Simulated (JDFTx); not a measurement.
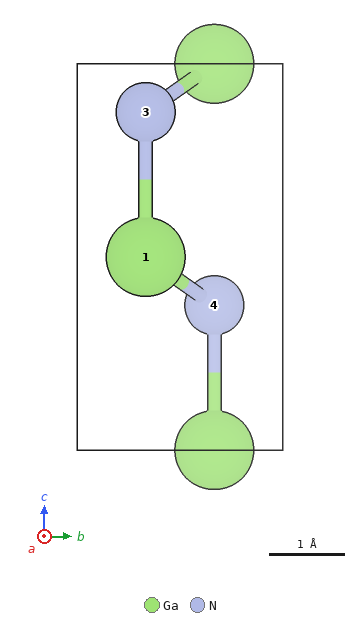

Figure 1. The input geometry (ball-and-stick view of the cell of the calculation, along the a axis; atoms are numbered from 1 in the order of the input). An atom can appear more than once, as a periodic image. Near neighbours in the periodic cell (some may lie outside the picture): Ga has 4 N at 1.94 to 1.95 Å; N has 4 Ga at 1.94 to 1.95 Å.

# Single-point calculation, with input and output: GaN

The run: single-point calculation of GaN (P6₃mc, 4 atoms in the cell). Method and program: Kohn-Sham DFT of a periodic cell, r2SCAN, SG15-PBE-1.2, no spin polarisation (JDFTx 1.7.0 (patched build)).

The structure derives from an entry of the Crystallography Open Database.

Input file:
```
lattice \
    3.1800000000    -1.5900000000     0.0000000000 \
    0.0000000000     2.7539607840     0.0000000000 \
    0.0000000000     0.0000000000     5.1660000000
latt-scale 1.889726124626 1.889726124626 1.889726124626
coords-type Lattice
ion Ga     0.6666666667     0.3333333333     0.5000000000 1
ion Ga     0.3333333333     0.6666666667     0.0000000000 1
ion N      0.6666666667     0.3333333333     0.8750000000 1
ion N      0.3333333333     0.6666666667     0.3750000000 1

ion-species pseudo/Ga.upf
ion-species pseudo/N.upf
elec-cutoff 50 400
elec-ex-corr mgga-x-r2scan mgga-c-r2scan
kpoint-folding 4 4 2
elec-smearing Fermi 0.0018374661
elec-n-bands 25
electronic-SCF nIterations 100 energyDiffThreshold 1e-09
electronic-minimize nIterations 30 energyDiffThreshold 1e-7
converge-empty-states yes
forces-output-coords Cartesian

dump-name run.$VAR
dump End Ecomponents EigStats BandEigs Kpoints Forces Stress ElecDensity KEdensity
```

Command:
```bash
jdftx -c 1 -i GaN.in -o GaN.out
```

What the program printed:
```
*************** JDFTx 1.7.0 (patched build) ***************

Input parsed successfully to the following command list (including defaults):
[... the input with its defaults ...]

---------- Setting up symmetries ----------

Found 24 point-group symmetries of the bravais lattice
Found 12 space-group symmetries with basis
Applied RMS atom displacement 3.46949e-10 bohrs to make symmetries exact.

---------- Initializing the Grid ----------
R =
[      6.00933     -3.00466            0  ]
[            0      5.20423            0  ]
[            0            0      9.76233  ]
unit cell volume = 305.306
G =
[    1.04557   0.603661         -0  ]
[          0    1.20732          0  ]
[          0         -0   0.643616  ]
Minimum fftbox size, Smin = [  56  56  88  ]
Chosen fftbox size, S = [  56  56  90  ]

---------- Initializing tighter grid for wavefunction operations ----------
R =
[      6.00933     -3.00466            0  ]
[            0      5.20423            0  ]
[            0            0      9.76233  ]
unit cell volume = 305.306
G =
[    1.04557   0.603661         -0  ]
[          0    1.20732          0  ]
[          0         -0   0.643616  ]
Minimum fftbox size, Smin = [  40  40  64  ]
Chosen fftbox size, S = [  40  40  64  ]

---------- Exchange Correlation functional ----------
Initialized LibXC exchange functional 'Re-regularized SCAN exchange by Furness et al'
Initialized LibXC correlation functional 'Re-regularized SCAN correlation by Furness et al'

---------- Setting up pseudopotentials ----------
Width of ionic core gaussian charges (only for fluid interactions / plotting) set to 0

Reading pseudopotential file 'pseudo/Ga.upf':
  'Ga' pseudopotential, 'PBE' functional
  Generated using ONCVPSP code by D. R. Hamann
  13 valence electrons, 0 orbitals, 6 projectors, 602 radial grid points, with lMax = 2
  Core radius for overlap checks: 2.11 bohrs.

Reading pseudopotential file 'pseudo/N.upf':
  'N' pseudopotential, 'PBE' functional
  Generated using ONCVPSP code by D. R. Hamann
  5 valence electrons, 0 orbitals, 4 projectors, 602 radial grid points, with lMax = 1
  Core radius for overlap checks: 1.35 bohrs.

Initialized 2 species with 4 total atoms.

Folded 1 k-points by 4x4x2 to 32 k-points.

---------- Setting up k-points, bands, fillings ----------
Reduced to 8 k-points under symmetry.
Computing the number of bands and number of electrons
Calculating initial fillings.
nElectrons:  36.000000   nBands: 25   nStates: 8

----- Setting up reduced wavefunction bases (one per k-point) -----
average nbasis = 5153.719 , ideal nbasis = 5155.667

---------- Setting up ewald sum ----------
Optimum gaussian width for ewald sums = 2.132122 bohr.
Real space sum over 1089 unit cells with max indices [  5  5  4  ]
Reciprocal space sum over 2873 terms with max indices [  6  6  8  ]

---------- Allocating electronic variables ----------
Initializing wave functions:  (No orbitals for LCAO)  bandwidth-limited random numbers

Setting the auxilliary hamiltonian equal to the subspace hamiltonian.

-------- Electronic minimization -----------
Will mix electronic and kinetic density at each iteration.
	FillingsUpdate:  mu: +1.423429545  nElectrons: 36.000000
	FillingsUpdate:  mu: -0.449294848  nElectrons: 36.000000
SCF: Cycle:  0   F: -117.901976196408057   dF: -2.726e+01   |Residual|: 9.152e+00   |deigs|: 1.390e+00
	FillingsUpdate:  mu: -0.085385159  nElectrons: 36.000000
SCF: Cycle:  1   F: -142.004948737432272   dF: -2.410e+01   |Residual|: 2.026e+01   |deigs|: 5.435e-01
	FillingsUpdate:  mu: -0.311093823  nElectrons: 36.000000
SCF: Cycle:  2   F: -139.538559076419801   dF: +2.466e+00   |Residual|: 3.688e+01   |deigs|: 5.381e-01
	FillingsUpdate:  mu: -0.233122705  nElectrons: 36.000000
SCF: Cycle:  3   F: -140.634974522791055   dF: -1.096e+00   |Residual|: 4.079e+01   |deigs|: 8.801e-02
	FillingsUpdate:  mu: +0.117332112  nElectrons: 36.000000
SCF: Cycle:  4   F: -143.413235026485495   dF: -2.778e+00   |Residual|: 3.407e+01   |deigs|: 5.097e-01
	FillingsUpdate:  mu: +0.430182881  nElectrons: 36.000000
SCF: Cycle:  5   F: -148.199857318163964   dF: -4.787e+00   |Residual|: 1.980e+01   |deigs|: 7.573e-01
	FillingsUpdate:  mu: +0.249330575  nElectrons: 36.000000
SCF: Cycle:  6   F: -148.730737590658350   dF: -5.309e-01   |Residual|: 1.728e+01   |deigs|: 1.584e-01
	FillingsUpdate:  mu: +0.300000000  nElectrons: 36.000000
SCF: Cycle:  7   F: -149.569468854133675   dF: -8.387e-01   |Residual|: 9.273e+00   |deigs|: 2.274e-01
	FillingsUpdate:  mu: +0.020692640  nElectrons: 36.000000
SCF: Cycle:  8   F: -7.547088050823280   dF: +1.420e+02   |Residual|: 5.820e+01   |deigs|: 3.551e+01
	FillingsUpdate:  mu: +0.327600439  nElectrons: 36.000000
SCF: Cycle:  9   F: -140.544613461733832   dF: -1.330e+02   |Residual|: 2.899e+00   |deigs|: 3.556e+01
	FillingsUpdate:  mu: +0.028853625  nElectrons: 36.000000
SCF: Cycle: 10   F: +148.087518557989398   dF: +2.886e+02   |Residual|: 1.264e+02   |deigs|: 7.188e+01
	FillingsUpdate:  mu: +0.009687939  nElectrons: 36.000000
SCF: Cycle: 11   F: +456.159716753393639   dF: +3.081e+02   |Residual|: 1.978e+02   |deigs|: 1.075e+02
	FillingsUpdate:  mu: -38.459099588  nElectrons: 36.000000
SCF: Cycle: 12   F: +1091.227648211733367   dF: +6.351e+02   |Residual|: 3.245e+02   |deigs|: 1.501e+05
	FillingsUpdate:  mu: +6.354437037  nElectrons: 36.000000
SCF: Cycle: 13   F: +58.283598736267102   dF: -1.033e+03   |Residual|: 3.178e+01   |deigs|: 1.502e+05
	FillingsUpdate:  mu: +1.171793234  nElectrons: 36.000000
SCF: Cycle: 14   F: +242.073272480356309   dF: +1.838e+02   |Residual|: 1.282e+02   |deigs|: 4.117e+01
	FillingsUpdate:  mu: +0.854968913  nElectrons: 36.000000
SCF: Cycle: 15   F: +238.780888876614682   dF: -3.292e+00   |Residual|: 1.430e+02   |deigs|: 4.779e+01
	FillingsUpdate:  mu: +1.013389105  nElectrons: 36.000000
SCF: Cycle: 16   F: -110.065599246241746   dF: -3.488e+02   |Residual|: 2.738e+01   |deigs|: 8.687e+01
	FillingsUpdate:  mu: +0.502211375  nElectrons: 36.000000
SCF: Cycle: 17   F: +218.949392702124129   dF: +3.290e+02   |Residual|: 1.700e+02   |deigs|: 1.401e+03
	FillingsUpdate:  mu: -0.089242561  nElectrons: 36.000000
SCF: Cycle: 18   F: +492.343200355892861   dF: +2.734e+02   |Residual|: 1.791e+02   |deigs|: 9.435e+03
	FillingsUpdate:  mu: +0.882116814  nElectrons: 36.000000
SCF: Cycle: 19   F: +257.566628918491006   dF: -2.348e+02   |Residual|: 1.673e+02   |deigs|: 1.019e+04
	FillingsUpdate:  mu: +0.538692821  nElectrons: 36.000000
SCF: Cycle: 20   F: -113.859819699302207   dF: -3.714e+02   |Residual|: 1.128e+01   |deigs|: 4.348e+02
	FillingsUpdate:  mu: -0.807171696  nElectrons: 36.000000
SCF: Cycle: 21   F: +414.166271522852355   dF: +5.280e+02   |Residual|: 1.757e+02   |deigs|: 6.803e+02
	FillingsUpdate:  mu: -0.119867242  nElectrons: 36.000000
SCF: Cycle: 22   F: +111.901645318825715   dF: -3.023e+02   |Residual|: 9.555e+01   |deigs|: 6.781e+02
	FillingsUpdate:  mu: -0.148962786  nElectrons: 36.000000
SCF: Cycle: 23   F: +208.020336962001608   dF: +9.612e+01   |Residual|: 1.096e+02   |deigs|: 3.313e+01
	FillingsUpdate:  mu: +0.668887958  nElectrons: 36.000000
SCF: Cycle: 24   F: -144.114762765676318   dF: -3.521e+02   |Residual|: 1.325e+01   |deigs|: 3.559e+01
	FillingsUpdate:  mu: +0.197217633  nElectrons: 36.000000
SCF: Cycle: 25   F: -122.133029884105667   dF: +2.198e+01   |Residual|: 1.586e+01   |deigs|: 4.900e-01
	FillingsUpdate:  mu: +0.337108908  nElectrons: 36.000000
SCF: Cycle: 26   F: -148.800466538293250   dF: -2.667e+01   |Residual|: 1.291e+01   |deigs|: 3.334e-01
	FillingsUpdate:  mu: +0.314116695  nElectrons: 36.000000
SCF: Cycle: 27   F: -148.434600723969879   dF: +3.659e-01   |Residual|: 1.611e+01   |deigs|: 1.001e-01
	FillingsUpdate:  mu: +0.300000000  nElectrons: 36.000000
SCF: Cycle: 28   F: -149.595036744451420   dF: -1.160e+00   |Residual|: 5.943e+00   |deigs|: 4.545e-01
	FillingsUpdate:  mu: +0.338632010  nElectrons: 36.000000
SCF: Cycle: 29   F: -149.718506739934725   dF: -1.235e-01   |Residual|: 6.052e+00   |deigs|: 5.107e-02
	FillingsUpdate:  mu: +0.382513698  nElectrons: 36.000000
SCF: Cycle: 30   F: -149.985252417215065   dF: -2.667e-01   |Residual|: 3.987e+00   |deigs|: 9.559e-02
	FillingsUpdate:  mu: +0.412842609  nElectrons: 36.000000
SCF: Cycle: 31   F: -150.028110668803237   dF: -4.286e-02   |Residual|: 3.131e+00   |deigs|: 1.027e-01
	FillingsUpdate:  mu: +0.399873260  nElectrons: 36.000000
SCF: Cycle: 32   F: -150.035492180690966   dF: -7.382e-03   |Residual|: 2.276e+00   |deigs|: 9.610e-02
	FillingsUpdate:  mu: +0.421131483  nElectrons: 36.000000
SCF: Cycle: 33   F: -150.062770330454242   dF: -2.728e-02   |Residual|: 1.274e+00   |deigs|: 4.818e-02
	FillingsUpdate:  mu: +0.419730256  nElectrons: 36.000000
SCF: Cycle: 34   F: -150.061446529602932   dF: +1.324e-03   |Residual|: 8.584e-01   |deigs|: 1.647e-03
	FillingsUpdate:  mu: +0.431129787  nElectrons: 36.000000
SCF: Cycle: 35   F: -150.068108029590718   dF: -6.661e-03   |Residual|: 7.696e-01   |deigs|: 2.327e-02
	FillingsUpdate:  mu: +0.427174655  nElectrons: 36.000000
SCF: Cycle: 36   F: -150.068678924954355   dF: -5.709e-04   |Residual|: 4.326e-01   |deigs|: 1.759e-02
	FillingsUpdate:  mu: +0.431983408  nElectrons: 36.000000
SCF: Cycle: 37   F: -150.070298144169925   dF: -1.619e-03   |Residual|: 6.762e-02   |deigs|: 1.314e-02
	FillingsUpdate:  mu: +0.431612066  nElectrons: 36.000000
SCF: Cycle: 38   F: -150.070431032232989   dF: -1.329e-04   |Residual|: 3.005e-02   |deigs|: 8.163e-04
	FillingsUpdate:  mu: +0.431225310  nElectrons: 36.000000
SCF: Cycle: 39   F: -150.070455500133590   dF: -2.447e-05   |Residual|: 1.310e-02   |deigs|: 8.214e-04
	FillingsUpdate:  mu: +0.430932878  nElectrons: 36.000000
SCF: Cycle: 40   F: -150.070461880392401   dF: -6.380e-06   |Residual|: 6.632e-03   |deigs|: 2.778e-04
	FillingsUpdate:  mu: +0.430946714  nElectrons: 36.000000
SCF: Cycle: 41   F: -150.070463226393514   dF: -1.346e-06   |Residual|: 1.716e-03   |deigs|: 2.525e-04
	FillingsUpdate:  mu: +0.430909509  nElectrons: 36.000000
SCF: Cycle: 42   F: -150.070463516183139   dF: -2.898e-07   |Residual|: 4.642e-04   |deigs|: 5.568e-05
	FillingsUpdate:  mu: +0.430905307  nElectrons: 36.000000
SCF: Cycle: 43   F: -150.070463572328492   dF: -5.615e-08   |Residual|: 4.757e-04   |deigs|: 1.579e-05
	FillingsUpdate:  mu: +0.430902306  nElectrons: 36.000000
SCF: Cycle: 44   F: -150.070463585565250   dF: -1.324e-08   |Residual|: 1.193e-04   |deigs|: 1.801e-05
	FillingsUpdate:  mu: +0.430904208  nElectrons: 36.000000
SCF: Cycle: 45   F: -150.070463590822499   dF: -5.257e-09   |Residual|: 5.668e-05   |deigs|: 1.243e-05
	FillingsUpdate:  mu: +0.430904499  nElectrons: 36.000000
SCF: Cycle: 46   F: -150.070463591991739   dF: -1.169e-09   |Residual|: 4.352e-05   |deigs|: 1.076e-05
	FillingsUpdate:  mu: +0.430904832  nElectrons: 36.000000
SCF: Cycle: 47   F: -150.070463592374296   dF: -3.826e-10   |Residual|: 9.370e-06   |deigs|: 1.112e-05
	FillingsUpdate:  mu: +0.430904796  nElectrons: 36.000000
SCF: Cycle: 48   F: -150.070463592492445   dF: -1.181e-10   |Residual|: 6.720e-06   |deigs|: 1.220e-05
SCF: Converged (|Delta E|<1.000000e-09 for 2 iters).

Setting wave functions to eigenvectors of Hamiltonian
Converging empty states (this may take a while): |deigs|: 1.720e-04

# Stress tensor in Cartesian coordinates [Eh/a0^3]:
[  7.25236e-05            0            0  ]
[            0  7.25236e-05            0  ]
[            0            0  1.82008e-05  ]

# Ionic positions in lattice coordinates:
ion Ga   0.666666666666667   0.333333333333333   0.500000000000000 1
ion Ga   0.333333333333333   0.666666666666667   0.000000000000000 1
ion N   0.666666666666667   0.333333333333333   0.875000000000000 1
ion N   0.333333333333333   0.666666666666667   0.375000000000000 1

# Forces in Cartesian coordinates:
force Ga  -0.000000000000000  -0.000000000000000  -0.002477738111110 1
force Ga   0.000000000000000   0.000000000000000  -0.002477738111110 1
force N   0.000000000000000  -0.000000000000000   0.002250177527439 1
force N   0.000000000000000   0.000000000000000   0.002250177527439 1

# Energy components:
   Eewald =     -117.0034741837154115
       EH =       42.1273035224961347
     Eloc =     -101.5997891473523111
      Enl =      -86.7344437163292241
      Exc =      -22.0684950046221786
       KE =      135.2084349370356904
-------------------------------------
     Etot =     -150.0704635924872719
       TS =        0.0000000000051676
-------------------------------------
        F =     -150.0704635924924446

IonicMinimize: Iter:   0  F: -150.070463592492445  |grad|_K:  1.365e-03
IonicMinimize: None of the convergence criteria satisfied after 0 iterations.

Dumping 'run.eigStats' ...
	eMin: -0.236011 at state 0 ( [ +0.000000 +0.000000 +0.000000 ] spin 0 )
	HOMO: +0.391343 at state 0 ( [ +0.000000 +0.000000 +0.000000 ] spin 0 )
	mu  : +0.430905
	LUMO: +0.468958 at state 0 ( [ +0.000000 +0.000000 +0.000000 ] spin 0 )
	eMax: +0.879665 at state 4 ( [ +0.000000 +0.500000 +0.000000 ] spin 0 )
	HOMO-LUMO gap: +0.077615
	Optical gap  : +0.077615 at state 0 ( [ +0.000000 +0.000000 +0.000000 ] spin 0 )
Done!
```

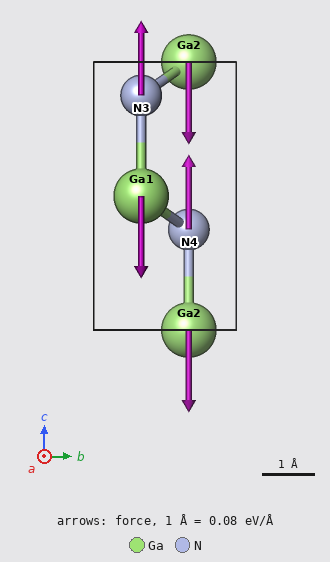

Figure 2. Forces on the atoms as pink arrows (ball-and-stick view of the cell of the calculation, along the a axis; atoms are numbered from 1 in the order of the input). The largest act on Ga1, Ga2 (0.13 eV/Å); N3, N4 (0.12 eV/Å). The geometry is not a stationary point of this energy.

Summary:

| quantity | value |
| --- | --- |
| outcome | converged |
| space group (tolerance 0.01 Å) | P6₃mc (186) |
| electrons treated | 36 |
| free energy | −4083.6253 eV |
| gap on the k-point mesh | 2.11 eV |
| pressure | −1.60 GPa |
| largest force (length of the vector) | 0.127 eV/Å |
| hardware | 1 thread of Intel Xeon (Sapphire Rapids), 32 GiB of memory available, shared host |
| wall time | 6.3 min |
| peak memory | 0.21 GiB |

Remarks:

Points of doubt noted for this run: coarse mesh; metagga forces on grid.
